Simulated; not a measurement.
# C₄H₉FO: single points with varied inputs, part 2 of 2

Gaussian basis; the settings change from run to run. The steps go on from the part before.

## 8. revPBE/STO-3G

Set apart from the defaults: charge -1, multiplicity 2, D4 dispersion, high accuracy.

Input file in.yaml:

```yaml
crystal:
  periodic: [false, false, false]
  atoms:
    - {symbol: C, position_ang: [-0.869545, -2.033264, -0.660771]}
    - {symbol: C, position_ang: [-0.013292, -1.199763, 0.276412]}
    - {symbol: C, position_ang: [-0.048445, 0.264307, -0.085049]}
    - {symbol: O, position_ang: [0.768830, 0.980995, 0.828307]}
    - {symbol: C, position_ang: [0.914284, 2.302196, 0.534418]}
    - {symbol: F, position_ang: [-0.257612, 3.003009, 0.763108]}
    - {symbol: H, position_ang: [-1.914920, -1.713949, -0.634521]}
    - {symbol: H, position_ang: [-0.524566, -1.951789, -1.695258]}
    - {symbol: H, position_ang: [-0.839779, -3.088893, -0.385357]}
    - {symbol: H, position_ang: [1.025056, -1.543943, 0.253509]}
    - {symbol: H, position_ang: [-0.358619, -1.311886, 1.308337]}
    - {symbol: H, position_ang: [-1.074766, 0.646928, -0.044422]}
    - {symbol: H, position_ang: [0.327353, 0.420580, -1.107409]}
    - {symbol: H, position_ang: [1.677200, 2.708976, 1.200535]}
    - {symbol: H, position_ang: [1.166824, 2.465998, -0.522638]}
basis:
  gaussian: {orbitals: STO-3G}
total_charge: -1
magnetization: {spin_polarized: true, initial_magnetization: 1}
hamiltonian: {xc: {name: revPBE}, dispersion: d4}
accuracy: high
output: {forces: true}
```

Started as:

```
> dft run in.yaml --threads 4 --pin off --events-out ev --progress --plain --max-ram 11315MiB
```

What it wrote, shortened:

```text
Functional definition: revPBE
  name "revPBE"
  cite "Zhang & Yang, Phys. Rev. Lett. 80, 890 (1998) doi:10.1103/PhysRevLett.80.890"
  cite "Perdew, Burke & Ernzerhof, Phys. Rev. Lett. 77, 3865 (1996) doi:10.1103/PhysRevLett.77.3865"
[...]
842 factors; integrals over basis functions are off by at most 6.2e-9 eV
[...]
mean field -8926.16906166 eV, -328.0306626412 hartree, gradient 1.0e-7 eV, S^2 0.751078; 5 other end points of the search recorded, 0 dependent functions left out
[...]
reference -8926.16906490 eV, -328.0306627604 hartree; 26, 25 occupied and 13, 14 virtual orbitals, 842 factors
Total energy: -8927.19628519 eV, -328.0684124097 hartree
Atom 0 at    -0.869545    -2.033264    -0.660771 Å, force    -1.026570    -1.634847    -0.200027 eV/Å
Atom 1 at    -0.013292    -1.199763     0.276412 Å, force     0.611884     3.905656    -1.079082 eV/Å
[...]
Atom 5 at    -0.257612     3.003009     0.763108 Å, force    -4.675705     2.256109     1.409534 eV/Å
Atom 6 at    -1.914920    -1.713949    -0.634521 Å, force    -0.610647     0.241852     0.287552 eV/Å
Atom 7 at    -0.524566    -1.951789    -1.695258 Å, force     0.653708     0.066612    -0.743601 eV/Å
Atom 8 at    -0.839779    -3.088893    -0.385357 Å, force    -0.637261    -2.414745    -0.404888 eV/Å
Atom 9 at     1.025056    -1.543943     0.253509 Å, force     0.882020    -0.660317    -0.401983 eV/Å
Atom 10 at    -0.358619    -1.311886     1.308337 Å, force    -1.073106    -0.778646     1.489196 eV/Å
Atom 11 at    -1.074766     0.646928    -0.044422 Å, force    -1.084351     0.335004     0.171515 eV/Å
Atom 12 at     0.327353     0.420580    -1.107409 Å, force     1.365914     0.811232    -1.417147 eV/Å
Atom 13 at     1.677200     2.708976     1.200535 Å, force     1.635081     2.027329     0.796949 eV/Å
Atom 14 at     1.166824     2.465998    -0.522638 Å, force     1.342089    -0.140192    -2.114397 eV/Å
Dipole moment:    -0.079864     0.056424    -0.071031 e Å
```

Wall time 3.5 s (4 threads of Arm Neoverse V1, shared host).

Largest force 9.769 eV/Å, ⟨S²⟩ 0.751.

## 9. B2PLYP/6-31G*

Set apart from the defaults: charge -1, multiplicity 2, a point charge of 2.00 e beside it.

in.yaml, as its differences from that of step 8:

```diff
@@ -19,7 +19,6 @@
 basis:
-  gaussian: {orbitals: STO-3G}
+  gaussian: {orbitals: "6-31G*", point_charges: [{charge: 2.00, position_ang: [5.740, -0.915, 0.608]}]}
 total_charge: -1
 magnetization: {spin_polarized: true, initial_magnetization: 1}
-hamiltonian: {xc: {name: revPBE}, dispersion: d4}
-accuracy: high
+hamiltonian: {xc: {name: B2PLYP}}
 output: {forces: true}
```

Same command.

What it wrote, shortened:

```text
Functional definition: B2PLYP
  name "B2PLYP"
  cite "Grimme, J. Chem. Phys. 124, 034108 (2006) doi:10.1063/1.2148954"
  cite "Becke, Phys. Rev. A 38, 3098 (1988) doi:10.1103/PhysRevA.38.3098"
  cite "Lee, Yang & Parr, Phys. Rev. B 37, 785 (1988) doi:10.1103/PhysRevB.37.785"
[...]
1119 factors; integrals over basis functions are off by at most 1.1e-3 eV
[...]
mean field -9041.12761528 eV, -332.2553115652 hartree, gradient 4.1e-6 eV, S^2 0.751754; 5 other end points of the search recorded, 0 dependent functions left out
6 core orbitals not correlated: weight in the atoms' cores, before any rotation towards them, 1.000 or more for the frozen orbitals, at most 0.000 for the correlated occupied ones
reference -9041.12778038 eV, -332.2553176326 hartree; 20, 19 occupied and 82, 83 virtual orbitals, 1119 factors
second order -29.53085905 eV of doubles, -0.00000000 eV of singles
[...]
Atom 5 at    -0.257612     3.003009     0.763108 Å, force    -0.281849     0.337981     0.148050 eV/Å
Atom 6 at    -1.914920    -1.713949    -0.634521 Å, force    -0.025481     0.040447     0.035380 eV/Å
Atom 7 at    -0.524566    -1.951789    -1.695258 Å, force     0.456206     0.159625    -0.336547 eV/Å
Atom 8 at    -0.839779    -3.088893    -0.385357 Å, force     0.147193    -0.449848     0.210936 eV/Å
Atom 9 at     1.025056    -1.543943     0.253509 Å, force     2.263034    -0.480227    -0.680775 eV/Å
Atom 10 at    -0.358619    -1.311886     1.308337 Å, force    -0.032346    -0.077970     0.117036 eV/Å
Atom 11 at    -1.074766     0.646928    -0.044422 Å, force     0.013118    -0.045052    -0.013804 eV/Å
Atom 12 at     0.327353     0.420580    -1.107409 Å, force     0.817901    -0.121725    -0.858313 eV/Å
Atom 13 at     1.677200     2.708976     1.200535 Å, force     0.327648     0.149065     0.264637 eV/Å
Atom 14 at     1.166824     2.465998    -0.522638 Å, force     0.274959    -0.140660    -0.337889 eV/Å
Dipole moment:    -0.455821     0.957937     0.172816 e Å
```

It took 12 s on 4 threads of Arm Neoverse V1, shared host; peak memory 0.42 GiB.

Largest force 2.412 eV/Å, ⟨S²⟩ 0.752.

## 10. PBEsol/6-31++G**

Set apart from the defaults: D3(BJ) with three-body dispersion.

in.yaml, as its differences from that of step 9:

```diff
@@ -19,6 +19,3 @@
 basis:
-  gaussian: {orbitals: "6-31G*", point_charges: [{charge: 2.00, position_ang: [5.740, -0.915, 0.608]}]}
-total_charge: -1
-magnetization: {spin_polarized: true, initial_magnetization: 1}
-hamiltonian: {xc: {name: B2PLYP}}
-output: {forces: true}
+  gaussian: {orbitals: "6-31++G**"}
+hamiltonian: {xc: {name: PBEsol}, dispersion: d3bjatm}
```

Same command.

What it wrote:

```text
Functional definition: PBEsol
  name "PBEsol"
  cite "Perdew et al., Phys. Rev. Lett. 100, 136406 (2008) doi:10.1103/PhysRevLett.100.136406"
  cite "Perdew, Burke & Ernzerhof, Phys. Rev. Lett. 77, 3865 (1996) doi:10.1103/PhysRevLett.77.3865"
  parent pbesol
  exchange = pbesol_x
  correlation = pbesol_c
1646 factors; their error is unknown
mean field evaluation 1: about -8998.4263 eV, gradient 8.2e1 eV
mean field evaluation 2: about -8964.6506 eV, gradient 1.4e2 eV
mean field evaluation 4: about -9014.5375 eV, gradient 1.7e1 eV
mean field evaluation 8: about -9015.0338 eV, gradient 2.8e-1 eV
mean field evaluation 16: about -9014.9401 eV, gradient 1.6e-4 eV
mean field -9014.94011698 eV, -331.2929387530 hartree, gradient 2.4e-5 eV, S^2 0.000000; 0 other end points of the search recorded, 0 dependent functions left out
reference -9014.94021799 eV, -331.2929424652 hartree; 25, 25 occupied and 143, 143 virtual orbitals, 1646 factors
Total energy: -9015.03557833 eV, -331.2964468930 hartree
```

Wall time 1.9 s (4 threads of Arm Neoverse V1, shared host).

## 11. All runs side by side

| level | charge | multiplicity | geometry | functions | energy (eV) | time |
| --- | --- | --- | --- | --- | --- | --- |
| RPBE/6-31G* | 1 | 2 | shaken | 108 | -9048.600 | 16 s |
| BHLYP/def2-mTZVPP | 1 | 2 | relaxed | 169 | -9046.574 | 4.4 s |
| LC-wPBE/def2-mTZVPP | -1 | 2 | relaxed | 169 | -9052.221 | 28 s |
| r2SCANh/def2-SVPD | 0 | 1 | shaken | 198 | -9046.633 | 20 s |
| wB97M-V/pcseg-2 | 0 | 1 | shaken | 306 | -9038.244 | 1.9 min |
| wB97X-V/cc-pVDZ | 1 | 2 | shaken | 129 | -9039.905 | 71 s |
| revPBE/STO-3G | -1 | 2 | relaxed | 39 | -8927.196 | 3.5 s |
| B2PLYP/6-31G* | -1 | 2 | relaxed, point charge | 108 | -9049.101 | 12 s |
| PBEsol/6-31++G** | 0 | 1 | relaxed | 168 | -9015.036 | 1.9 s |

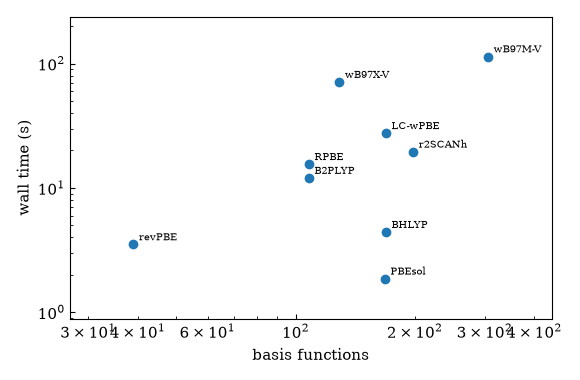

Wall time against the number of basis functions (shared host).

## 12. Outcome

The summary covers parts 1 to 2.

```
quantity                     value
    runs                         9
quickest   PBEsol/6-31++G**, 1.9 s
 slowest  wB97M-V/pcseg-2, 1.9 min
```

**Reading.** The runs differ in state or geometry as well as level, so their energies can't be set against each other. Run time spans a factor of 61, from PBEsol/6-31++G** to wB97M-V/pcseg-2. The jobs differ in tasks and options as well as level.
